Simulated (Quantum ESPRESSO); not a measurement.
# How phonons limit the conductivity of Rh

Rh (space group Fm3̄m, No. 225), a = 3.830 Å. Computed with PBE in Quantum ESPRESSO: phonons by linear response on 4 × 4 × 4 wavevectors and couplings interpolated to a 32 × 32 × 32 mesh.

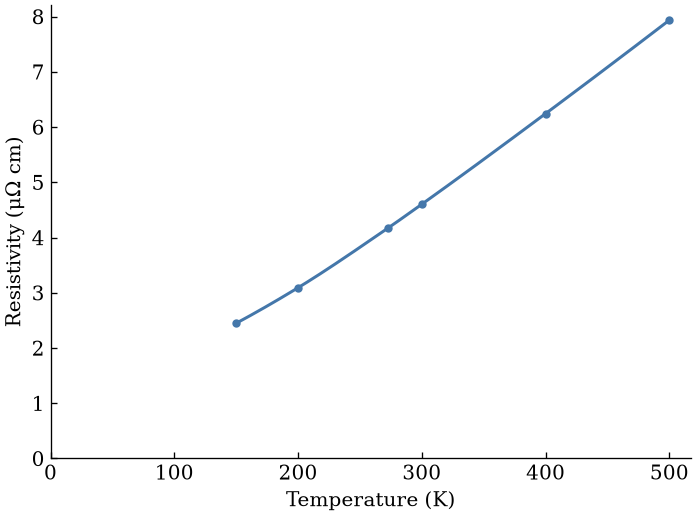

At 300 K scattering by phonons gives 4.60 μΩ cm. Above room temperature the resistivity rises as T to the power 1.07, almost in proportion to T. Impurities, defects and surfaces, which add to the resistivity of a real sample, are left out.

Wall times in the study that this comes from, which may hold more runs than are used here (PBE, Rh, 1 atom, cutoff 1197.3 eV), all on 8 MPI ranks of Arm Neoverse N1, shared host:

| program | run | k-mesh | q-mesh | fine q-mesh | dense mesh | wall time |
| --- | --- | --- | --- | --- | --- | --- |
| Quantum ESPRESSO's pw.x | SCF | 12×12×12 | – | – | – | 5.7 s |
| Quantum ESPRESSO's ph.x | phonons by linear response | 12×12×12 | 4×4×4 | – | – | 19 min |
| Quantum ESPRESSO's epw.x | resistivity from the Boltzmann equation | 8×8×8 | 4×4×4 | 16×16×16 | 32×32×32 | 18 min |

Each time is that of one step. Some steps read the files of earlier runs, which need not all be listed here.

[This study's Quantum ESPRESSO runs used version 7.5.]
